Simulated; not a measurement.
# FeGe: element swaps in one structure

The structure type of FeGe is kept and its elements are changed: Ge → Si. Wanted are volume, gap and formation energy of each.

Program: an electronic-structure code. Level of theory: DFT PBE, scalar-relativistic, plane waves, PAW. These are calculated values, not measurements.

**Measured values to compare with.**

From “Annealing-induced long-range charge density wave order in magnetic kagome FeGe: fluctuations and disordered structure”, 2023, arxiv:2308.09034, for a bulk crystal of FeGe at 150 K: lattice constant a 4.9827 ± 0.0002 Å.

From “Discovery of charge density wave in a correlated kagome lattice antiferromagnet”, 2022, arxiv:2203.11467, for a bulk crystal of FeGe at 150 K: lattice constant c 4.04911 ± 0.0001 Å.

How close the calculation comes is told below.

**1. Starting point**

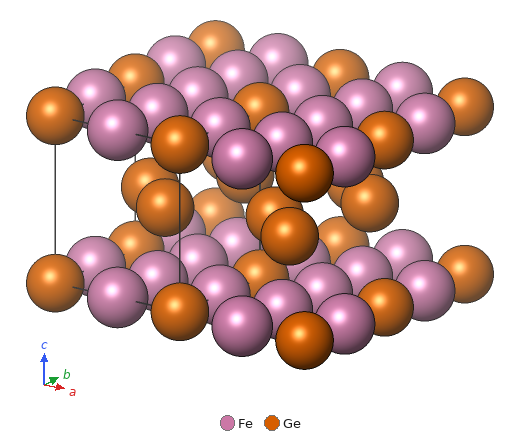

The starting structure, seen slightly off an axis (iron pink, germanium orange). 2×2×1 cells are drawn. Atoms on the faces are drawn again on the opposite ones.

As a file:

```cif
data_structure
_symmetry_space_group_name_H-M 'P6/mmm'
_symmetry_Int_Tables_number 191
_cell_length_a 4.9976
_cell_length_b 4.9976
_cell_length_c 4.1158
_cell_angle_alpha 90.000
_cell_angle_beta 90.000
_cell_angle_gamma 120.000
_cell_volume 89.02
loop_
_atom_site_label
_atom_site_type_symbol
_atom_site_symmetry_multiplicity
_atom_site_Wyckoff_symbol
_atom_site_fract_x
_atom_site_fract_y
_atom_site_fract_z
_atom_site_occupancy
Fe1 Fe 3 f 0.50000 0.00000 0.00000 1
Ge1 Ge 1 a 0.00000 0.00000 0.00000 1
Ge2 Ge 2 d 0.33333 0.66667 0.50000 1
```

The structure comes from the Materials Project (structure only).

**2. Quick check of gap, pressure and forces**

Input file input.yaml:

```yaml
crystal:
  lattice:
    - [4.9976023358, 0.0, 0.0]
    - [-2.4988011679, 4.3280505808, 0.0]
    - [0.0, 0.0, 4.11576135]
  atoms:
    - { symbol: Fe, position: [0.5, 0.0, 0.0], spin: 4.0 }
    - { symbol: Fe, position: [0.5, 0.5, 0.0], spin: 4.0 }
    - { symbol: Fe, position: [0.0, 0.5, 0.0], spin: 4.0 }
    - { symbol: Ge, position: [0.0, 0.0, 0.0] }
    - { symbol: Ge, position: [0.33333333, 0.66666667, 0.5] }
    - { symbol: Ge, position: [0.66666667, 0.33333333, 0.5] }
basis:
  ecutwfc: 420
kpoints:
  mp_grid: { grid: [6, 6, 4] }
hamiltonian:
  xc: pbe
scf:
  occupations: { method: gaussian, width: 0.1 }
  lower_state_search: "off"
output:
  forces: true
  stress: true
  eigenvalues: true
  populations: true
magnetization:
  spin_polarized: true
```

On the command line:

```sh
$ dft run input.yaml --threads 1 --pin off --max-ram 2560MiB --backend cpu --events-out ev --progress --plain --runs-dir out
```

Standard output, cut to the lines that bear on the results:

```text
[...]
SCF converged after 15 iterations
Magnetization: 4.3616 μB (47.1808 up, 42.8192 down)
Absolute magnetization: 5.0101 μB (∫|ρ↑−ρ↓|, with the PAW one-centre terms)
Spin contamination: 0.1330 ħ² per cell (⟨S²⟩ above its minimum at these occupations)
Per-site moments (μB) at R_I (Å): [(1.5333675297886877, 1.0307554817569342), (1.5333675297886886, 1.0307554817569342), (1.5333675297886888, 1.0307554817569342), (-0.0624448370527348, 1.0307554817569342), (-0.04447970758436994, 1.0366978223869583), (-0.04447970758437001, 1.0366978223869583)]
Free energy (F): -26327.059425 eV
[...]
E sigma→0 (E₀):  -26327.044808 eV
Entropy (-TS):   -0.029233 eV (-4.872 meV/atom)
[...]
  atom   4  Ge     0.00000000    -0.00000000     0.00000000
  atom   5  Ge    -0.00000000     0.00000000     0.00000000
  atom   6  Ge     0.00000000    -0.00000000     0.00000000
[...]
--- Stress (GPa, compression-positive) ---
       -3.666066       0.000000       0.000000
        0.000000      -3.666066       0.000000
        0.000000       0.000000      -3.926745
  P = ⅓ Tr σ = -3.7530 GPa (-37.530 kbar)
--- Band table (eV; the first three rows and the last of 42) ---
[...]
--- Löwdin populations: 6 sites ---
  site symbol       q [e]    m [muB]
     0     Fe     15.5882     1.5566
     1     Fe     15.5882     1.5566
     2     Fe     15.5882     1.5566
     3     Ge     14.2590    -0.1356
     4     Ge     14.2514    -0.0689
     5     Ge     14.2514    -0.0689
  spilling = 0.005263 (of n_electrons = 90.000000)
```

It took 25 s on 1 thread of Arm Neoverse V1, shared host; peak memory 0.47 GiB.

By site:

```tsv
atom	moment in the atom's sphere (μB)	Löwdin electrons
Fe1	1.53	15.59
Fe2	1.53	15.59
Fe3	1.53	15.59
Ge4	-0.06	14.26
Ge5	-0.04	14.25
Ge6	-0.04	14.25
```

The Löwdin counts miss 0.47 of the 90 electrons, which the atomic orbitals do not span, so they are no charges.

From the probe: pressure -3.8 GPa, largest force 0.00 eV/Å, gap on this mesh none (metal). By this gap the next run takes a mesh of 9×9×10.

**3. Relaxing cell and atoms**

Input file input.yaml:

```yaml
crystal:
  lattice:
    - [4.9976023358, 0.0, 0.0]
    - [-2.4988011679, 4.3280505808, 0.0]
    - [0.0, 0.0, 4.11576135]
  atoms:
    - { symbol: Fe, position: [0.5, 0.0, 0.0], spin: 1.69 }
    - { symbol: Fe, position: [0.5, 0.5, 0.0], spin: 1.69 }
    - { symbol: Fe, position: [0.0, 0.5, 0.0], spin: 1.69 }
    - { symbol: Ge, position: [0.0, 0.0, 0.0] }
    - { symbol: Ge, position: [0.33333333, 0.66666667, 0.5] }
    - { symbol: Ge, position: [0.66666667, 0.33333333, 0.5] }
basis:
  ecutwfc: 420
kpoints:
  mp_grid: { grid: [9, 9, 10] }
hamiltonian:
  xc: pbe
scf:
  occupations: { method: gaussian, width: 0.1 }
output:
  forces: true
  stress: true
  eigenvalues: true
  populations: true
magnetization:
  spin_polarized: true
relax:
  adjacent_minimum: "off"
  f_tol: 0.005
  max_steps: 80
  cell: { stress_tol: 0.05 }
```

On the command line:

```sh
$ dft run input.yaml --threads 1 --pin off --max-ram 2560MiB --backend cpu --events-out ev --progress --plain --runs-dir out
```

Standard output:

```text
Warning: RAYON_NUM_THREADS=1 ignored (pool sized by the plan → 1); use --threads N
Engine: dft, aarch64-unknown-linux-gnu
Pseudopotentials: kind: paw
Pseudopotential: Fe, paw, valence charge 16, recommended cutoff 420 eV (normal), Fe.paw
Pseudopotential: Ge, paw, valence charge 14, recommended cutoff 420 eV (normal), Ge.paw
Functional definition: PBE
  parameter kappa = 0.804
  parameter beta = 0.06672455060314922
  exchange = pbe_x(kappa = kappa, mu = beta*pi^2/3)
  correlation = pbe_c(beta = beta)
Crystal: 6 atoms, lattice volume = 89.023 Å³
Basis set: ecut = 420 eV, 1699 PW (Γ), exchange–correlation on 72×72×60 points (8 copies of the dense FFT grid, shifted against one another)
Bands: 58, of which v1, the nominal top of the filled ones, is band 45 counted from 1 (44 counted from 0)
Symmetry: 24 space group operations
Space group: P6/mmm (ITA 191), of the structure as read, at distance tolerance 4.5e-5 Å
Magnetic group: BNS 191.233 (UNI 1463), of the structure as read, at distance tolerance 4.5e-5 Å
k-points: 72 of 810
Non-local potential: Fe, projectors of the file, l = 0: 3, l = 1: 2, l = 2: 3, l = 3: 1
Non-local potential: Ge, projectors of the file, l = 0: 2, l = 1: 2, l = 2: 3, l = 3: 1
PAW form: soft (Blöchl's): semilocal exchange-correlation on the pseudo side does not see the compensation charge
PAW one-centre angular grid: Fe, 590 points (default); XC on 64 Gauss nodes
PAW one-centre angular grid: Ge, 590 points (default); XC on 64 Gauss nodes
Initial density: superposition of atomic densities (chi_scale 0.1, normalization cell)
Starting moments: Σ|m| = 5.07 μB on 3 of 6 sites
Initial wavefunctions: pseudopotential atomic-orbital guess
Functional: x = pbe(κ = 0.804, μ = 0.2195149727645171), c = pbe(β = 0.06672455060314922)
SCF iter   1: F=—  HF=-26324.724414 eV  |F-HF|=—  |Δ(HF+E_count)|=         —  Δρ=3.58e-2 (↑2.93e-2 ↓3.58e-2)  dr2=3.41e0  dr2_m=1.80e-1  M=4.318 μB ∫|m|=5.031 μB  β_m=0.30  ethr=3.10e-3  ⟨swp⟩=6.1  Hψ=28153  notcnv=0  defer=78
Mixer restart at iter 1: flushing history
preconditioner: auto → Kerker (q_TF=auto, 2.733 Å⁻¹)  [metal: Δε(μ)=0.001 eV  Ē_g=16.564 eV  σ=0.100 eV  W_gap=0.01  n_scr=26 (ndim 8)  ℏωp=32.0 eV  f_vac=0.002  D(μ)=3.94/eV (n_scr^D=26)]
spin=Collinear: Kerker preconditioning applied to the charge; magnetization (m = ρ↑ − ρ↓) channel mixes plain (no charge-response kernel on spin).
SCF iter   2: F=—  HF=-26325.039920 eV  |F-HF|=—  |Δ(HF+E_count)|=   3.16e-1  Δρ=2.27e-2 (↑2.03e-2 ↓2.27e-2)  dr2=3.03e0  dr2_m=9.68e-2  M=4.305 μB ∫|m|=5.052 μB  β_m=0.51  ethr=3.10e-3  ⟨swp⟩=2.0  Hψ=10748  notcnv=0  defer=595
SCF iter   3: F=—  HF=-26326.686576 eV  |F-HF|=—  |Δ(HF+E_count)|=    1.65e0  Δρ=1.74e-2 (↑1.58e-2 ↓1.74e-2)  dr2=2.61e0  dr2_m=2.59e-2  M=4.227 μB ∫|m|=4.999 μB  β_m=0.75  ethr=3.10e-3  ⟨swp⟩=2.0  Hψ=9454  notcnv=0  defer=625
SCF iter   4: F=—  HF=-26327.090635 eV  |F-HF|=—  |Δ(HF+E_count)|=   4.04e-1  Δρ=8.89e-3 (↑5.92e-3 ↓8.89e-3)  dr2=5.01e-1  dr2_m=4.21e-3  M=4.021 μB ∫|m|=4.806 μB  β_m=0.80  ethr=2.90e-3  ⟨swp⟩=2.7  Hψ=13183  notcnv=0  defer=597
SCF iter   5: F=—  HF=-26326.967516 eV  |F-HF|=—  |Δ(HF+E_count)|=   1.23e-1  Δρ=1.44e-2 (↑1.21e-2 ↓1.44e-2)  dr2=5.80e-1  dr2_m=2.46e-3  M=4.108 μB ∫|m|=4.769 μB  β_m=0.90  ethr=5.57e-4  ⟨swp⟩=2.2  Hψ=12947  notcnv=0  defer=574
SCF iter   6: F=—  HF=-26327.108546 eV  |F-HF|=—  |Δ(HF+E_count)|=   1.41e-1  Δρ=8.78e-3 (↑6.85e-3 ↓8.78e-3)  dr2=2.04e-1  dr2_m=1.38e-3  M=4.188 μB ∫|m|=4.855 μB  β_m=0.91  ethr=5.57e-4  ⟨swp⟩=2.2  Hψ=11839  notcnv=0  defer=576
SCF iter   7: F=—  HF=-26327.101094 eV  |F-HF|=—  |Δ(HF+E_count)|=         —  Δρ=2.24e-3 (↑1.23e-3 ↓2.24e-3)  dr2=1.07e-2  dr2_m=7.97e-4  M=4.231 μB ∫|m|=4.931 μB  β_m=0.91  ethr=2.26e-4  ⟨swp⟩=2.0  Hψ=15449  notcnv=0  defer=587
Mixer restart at iter 7: flushing history
SCF iter   8: F=—  HF=-26327.103984 eV  |F-HF|=—  |Δ(HF+E_count)|=   2.89e-3  Δρ=1.72e-3 (↑1.72e-3 ↓9.03e-4)  dr2=3.14e-3  dr2_m=2.26e-4  M=4.234 μB ∫|m|=4.946 μB  β_m=0.80  ethr=1.19e-5  ⟨swp⟩=2.1  Hψ=15216  notcnv=0  defer=601
SCF iter   9: F=—  HF=-26327.102773 eV  |F-HF|=—  |Δ(HF+E_count)|=   1.21e-3  Δρ=8.00e-4 (↑5.63e-4 ↓8.00e-4)  dr2=1.99e-3  dr2_m=1.96e-5  M=4.236 μB ∫|m|=4.946 μB  β_m=0.79  ethr=3.49e-6  ⟨swp⟩=2.0  Hψ=15362  notcnv=0  defer=591
SCF iter  10: F=—  HF=-26327.102835 eV  |F-HF|=—  |Δ(HF+E_count)|=   6.22e-5  Δρ=4.33e-4 (↑4.33e-4 ↓4.06e-4)  dr2=6.27e-4  dr2_m=3.87e-6  M=4.231 μB ∫|m|=4.945 μB  β_m=0.63  ethr=2.21e-6  ⟨swp⟩=2.9  Hψ=14685  notcnv=0  defer=592
SCF iter  11: F=—  HF=-26327.102758 eV  |F-HF|=—  |Δ(HF+E_count)|=   7.77e-5  Δρ=3.78e-4 (↑3.00e-4 ↓3.78e-4)  dr2=4.90e-4  dr2_m=3.42e-6  M=4.229 μB ∫|m|=4.944 μB  β_m=0.82  ethr=6.97e-7  ⟨swp⟩=2.0  Hψ=10947  notcnv=0  defer=590
SCF iter  12: F=—  HF=-26327.102743 eV  |F-HF|=—  |Δ(HF+E_count)|=   1.46e-5  Δρ=9.57e-5 (↑9.57e-5 ↓9.32e-5)  dr2=6.18e-5  dr2_m=1.58e-6  M=4.229 μB ∫|m|=4.944 μB  β_m=0.91  ethr=5.44e-7  ⟨swp⟩=2.0  Hψ=10073  notcnv=0  defer=590
SCF iter  13: F=—  HF=-26327.102761 eV  |F-HF|=—  |Δ(HF+E_count)|=   1.77e-5  Δρ=3.02e-5 (↑3.02e-5 ↓2.85e-5)  dr2=6.39e-6  dr2_m=2.08e-7  M=4.230 μB ∫|m|=4.945 μB  β_m=0.95  ethr=6.87e-8  ⟨swp⟩=2.0  Hψ=12738  notcnv=0  defer=590
SCF iter  14: F=—  HF=-26327.102763 eV  |F-HF|=—  |Δ(HF+E_count)|=   2.56e-6  Δρ=2.45e-5 (↑2.45e-5 ↓8.59e-6)  dr2=9.55e-7  dr2_m=7.91e-8  M=4.231 μB ∫|m|=4.945 μB  β_m=0.98  ethr=7.10e-9  ⟨swp⟩=2.0  Hψ=10855  notcnv=0  defer=590
SCF iter  15: F=—  HF=-26327.102763 eV  |F-HF|=—  |Δ(HF+E_count)|=   4.48e-8  Δρ=5.35e-6 (↑4.73e-6 ↓5.35e-6)  dr2=3.80e-8  dr2_m=8.48e-9  M=4.231 μB ∫|m|=4.946 μB  β_m=0.81  ethr=1.11e-10  ⟨swp⟩=9.0  Hψ=35746  notcnv=0
SCF iter  16: F=-26327.102763 eV  HF=-26327.102763 eV  |F-HF|=1.41e-8  |Δ(HF+E_count)|=   7.93e-8  Δρ=2.88e-6 (↑2.58e-6 ↓2.88e-6)  dr2=2.34e-8  dr2_m=1.16e-10  M=4.232 μB ∫|m|=4.946 μB  ethr=4.22e-11  ⟨swp⟩=3.9  Hψ=23004  notcnv=0
SCF 1 converged in 16 iterations: F = -26327.102763 eV  dr2 = 2.34e-8
relax step   1: F+E_penalty+E_count = -26327.10276328 eV  Δ(F+E_penalty+E_count) = +0.000e0 eV  max|allowed force component| = 8.172e-17 eV/Å  Δτ_max = 0.0000 Å  P = -4.125 GPa  Ω = 89.023 Å³  (16 SCF iters, dr2 threshold 1.00e-7 eV, accepted)
[... 19 lines left out ...]
relax step   2: F+E_penalty+E_count = -26327.13739919 eV  Δ(F+E_penalty+E_count) = -3.464e-2 eV  max|allowed force component| = 1.002e-16 eV/Å  Δτ_max = 0.0000 Å  P = -1.230 GPa  Ω = 87.081 Å³  energy of the carried Pulay correction = +7.376e-4 eV  (10 SCF iters, dr2 threshold 6.00e-7 eV, accepted)
[... 14 lines left out ...]
relax step   3: F+E_penalty+E_count = -26327.14143607 eV  Δ(F+E_penalty+E_count) = -4.037e-3 eV  max|allowed force component| = 1.480e-16 eV/Å  Δτ_max = 0.0000 Å  P = +0.134 GPa  Ω = 86.228 Å³  energy of the carried Pulay correction = +1.060e-3 eV  (9 SCF iters, dr2 threshold 6.00e-7 eV, accepted)
[... 13 lines left out ...]
relax step   4: F+E_penalty+E_count = -26327.14144091 eV  Δ(F+E_penalty+E_count) = -4.847e-6 eV  max|allowed force component| = 7.401e-17 eV/Å  Δτ_max = 0.0000 Å  P = +0.005 GPa  Ω = 86.301 Å³  energy of the carried Pulay correction = +1.031e-3 eV  (8 SCF iters, dr2 threshold 6.15e-8 eV, accepted)
[... 14 lines left out ...]
relax step   5: F+E_penalty+E_count = -26327.14043904 eV  Δ(F+E_penalty+E_count) = +1.002e-3 eV  max|allowed force component| = 9.098e-17 eV/Å  Δτ_max = 0.0000 Å  P = +0.006 GPa  Ω = 86.301 Å³  stress off target by 1.39e-2 GPa  SCF on the basis re-selected at this cell (its energy is not comparable with the rows above)  (9 SCF iters)
basis re-selected at this cell: Δ(F+E_penalty+E_count) = +1.002e-3 eV, ΔP = +0.002 GPa vs the last step (what re-selecting the basis moved, of the pressure what is left beyond the Pulay correction that the steps carried, after the strain that the cell walked since its last selection, with what the two solves' SCF thresholds leave and, on support functions, any second-order correction that the steps lacked; it is no measure of the basis error at this ecutwfc). This SCF's stress stands 1.39e-2 GPa from its target on what of the cell is left free (relax.cell.stress_tol is 5.00e-2 GPa) and its largest allowed force component is 9.10e-17 eV/Å (relax.f_tol is 5.00e-3 eV/Å): within both
SCF converged after 9 iterations
Magnetization: 4.0983 μB (47.0492 up, 42.9508 down)
Absolute magnetization: 4.7587 μB (∫|ρ↑−ρ↓|, with the PAW one-centre terms)
Spin contamination: 0.1154 ħ² per cell (⟨S²⟩ above its minimum at these occupations)
Per-site moments (μB) at R_I (Å): [(1.4494598073666145, 1.0228727755495433), (1.449459807366617, 1.0228727755495433), (1.4494598073666154, 1.0228727755495433), (-0.06872671526076365, 1.0228727755495433), (-0.04315287120856061, 1.023264044645967), (-0.04315287120856071, 1.023264044645967)]
Free energy (F): -26327.140439 eV
Harris-Foulkes:  -26327.140439 eV  (|F-HF|=7.28e-12)
Internal energy: -26327.119769 eV  (E = F + TS)
E sigma→0 (E₀):  -26327.130104 eV
Entropy (-TS):   -0.020671 eV (-3.445 meV/atom)
Fermi energy:    14.905475 eV
--- Per-component energies (eV) ---
  E_band       = -1020.631929
  E_kinetic    = 1398.245469
  E_local      = -14178.890450  (includes V_loc(G=0)·N_el)
  E_nonlocal   = 1907.297829
  E_hartree    = 6170.781069
  E_xc         = -584.035346
  E_vxc        = -654.443197  (∫ρ·V_xc dr)
  E_paw        = -10157.918959  (= ΣΔE_a)
  E_vpaw       = -1834.407492  (= ΣTr[D̂ρ^β])
  E_aug_tail   = 0.003534  (compensation charges beyond the density's cutoff)
  E_ewald      = -10882.602915
  E_smearing   = -0.020671  (= −TS)
  E_closure    = -0.000000  (closes the sum)
  Σ components = -26327.140439   (vs F -26327.140439, Δ=0.00e0)
--- Forces (eV/Å), atoms counted from 1 ---
  atom   1  Fe    -0.00000000    -0.00000000     0.00000000
  atom   2  Fe     0.00000000     0.00000000     0.00000000
  atom   3  Fe     0.00000000    -0.00000000     0.00000000
  atom   4  Ge    -0.00000000    -0.00000000     0.00000000
  atom   5  Ge     0.00000000    -0.00000000     0.00000000
  atom   6  Ge    -0.00000000     0.00000000     0.00000000
  max |Σ_I F_I| component: 2.78e-17 eV/Å
--- Stress (GPa, compression-positive) ---
        0.013935       0.000000      -0.000000
       -0.000000       0.013935      -0.000000
       -0.000000      -0.000000      -0.008903
  P = ⅓ Tr σ = 0.0063 GPa (0.063 kbar)
--- Band table (eV; the first three rows and the last of 144) ---
  k-point 0 ↑: bands = ["-73.0405", "-72.9933", "-72.9933", "-39.3696", "-39.1931", "-39.1931", "-39.0468", "-39.0037", "-39.0037", "-39.0032", "-39.0003", "-39.0003", "-10.0889", "-10.0149", "-10.0149", "-9.9183", "-9.9183", "-9.8937", "-9.8937", "-9.8731", "-9.8731", "-9.8420", "-9.8420", "-9.8315", "-9.8136", "-9.8136", "-9.7721", "2.3095", "6.3137", "8.3248", "9.8750", "10.0832", "10.0832", "10.3440", "11.6788", "11.7340", "11.7340", "11.8453", "11.8453", "12.0601", "12.0601", "13.3890", "13.3890", "13.6241", "13.6566", "13.6566", "14.7413", "15.1754", "16.2241", "16.2241", "17.7108", "18.1346", "19.2287", "19.2287", "20.3458", "21.1680", "21.9047", "21.9047"]
[... 3 lines left out ...]
--- Relaxed structure (4 steps of the walk, 4 accepted, 1 SCFs on fresh bases) ---
  F+E_penalty+E_count = -26327.14043904 eV   max|allowed force component| = 9.098e-17 eV/Å   (the final SCF, on the basis selected at the relaxed cell)
  cell:  # Å, volume = 86.3012 Å³
    - [4.959383154179604, 0.0, 0.0]
    - [-2.479691577089802, 4.294951798620135, 0.0]
    - [0.0, 0.0, 4.051642584142443]
  atoms:
    - { symbol: Fe, position: [0.49999999999999994, 9.038815805166901e-36, 0.0] }
    - { symbol: Fe, position: [0.5, 0.5, 0.0] }
    - { symbol: Fe, position: [2.7755575615628914e-17, 0.5, 0.0] }
    - { symbol: Ge, position: [-3.1595037627494557e-35, 1.923645414945776e-35, 0.0] }
    - { symbol: Ge, position: [0.33333333333333326, 0.6666666666666665, 0.49999999999999994] }
    - { symbol: Ge, position: [0.6666666666666665, 0.33333333333333326, 0.49999999999999994] }
--- Löwdin populations: 6 sites ---
  site symbol       q [e]    m [muB]
     0     Fe     15.6077     1.4762
     1     Fe     15.6077     1.4762
     2     Fe     15.6077     1.4762
     3     Ge     14.2315    -0.1600
     4     Ge     14.2365    -0.0698
     5     Ge     14.2365    -0.0698
  spilling = 0.005248 (of n_electrons = 90.000000)
```

It took 5.3 min on 1 thread of Arm Neoverse V1, shared host; peak memory 0.82 GiB.

The steps of the relaxation:

```csv
step,energy from step 1 (eV/cell),largest force component (eV/Å),pressure (GPa),volume (Å³)
1,0.0000,0.0000,-4.13,89.02
2,-0.0346,0.0000,-1.23,87.08
3,-0.0387,0.0000,0.13,86.23
4,-0.0387,0.0000,0.00,86.30
5,-0.0377,0.0000,0.01,86.30
```

Step 1 is the start. Step 5 repeats the geometry before it on a plane-wave basis chosen anew for that cell, so its energy need not be comparable with the rows above.

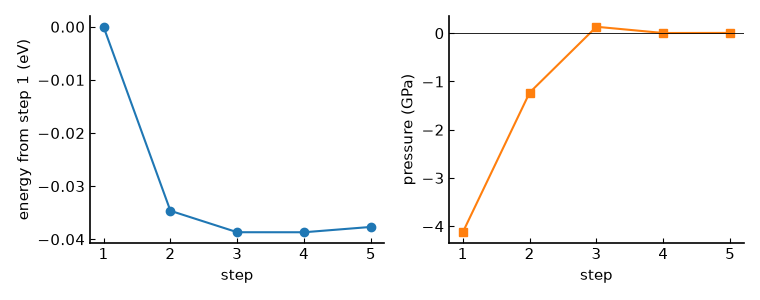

Energy and pressure along the relaxation.

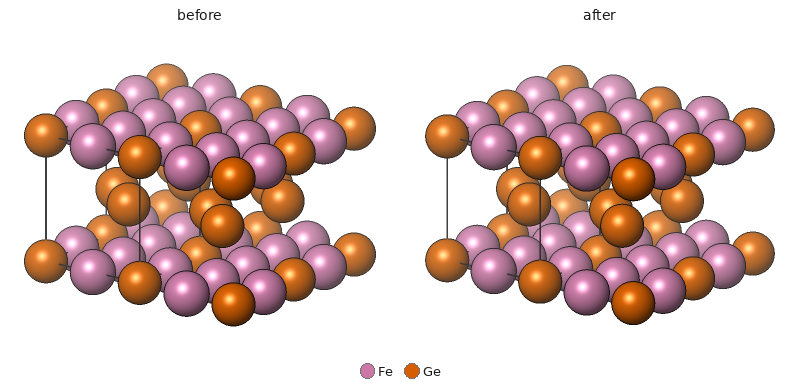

The structure before (left) and after (right) the relaxation, drawn at the same scale. The change is too small to see at this scale.

|  | before | after | change |
| --- | --- | --- | --- |
| a (Å) | 4.998 | 4.959 | -0.8 % |
| b (Å) | 4.998 | 4.959 | -0.8 % |
| c (Å) | 4.116 | 4.052 | -1.6 % |
| volume (Å³/atom) | 14.84 | 14.38 | -3.1 % |
| shortest distance (Å) | 2.499 | 2.480 | -0.8 % |
| space group (0.01 Å) | P6/mmm | P6/mmm | same |

Forces and stress were held to the start's 24 operations: a distortion of lower symmetry was not tested.

By site:

```tsv
atom	moment in the atom's sphere (μB)	Löwdin electrons
Fe1	1.45	15.61
Fe2	1.45	15.61
Fe3	1.45	15.61
Ge4	-0.07	14.23
Ge5	-0.04	14.24
Ge6	-0.04	14.24
```

The Löwdin counts miss 0.47 of the 90 electrons, which the atomic orbitals do not span, so they are no charges.

(Part 1 of 3 ends here.)
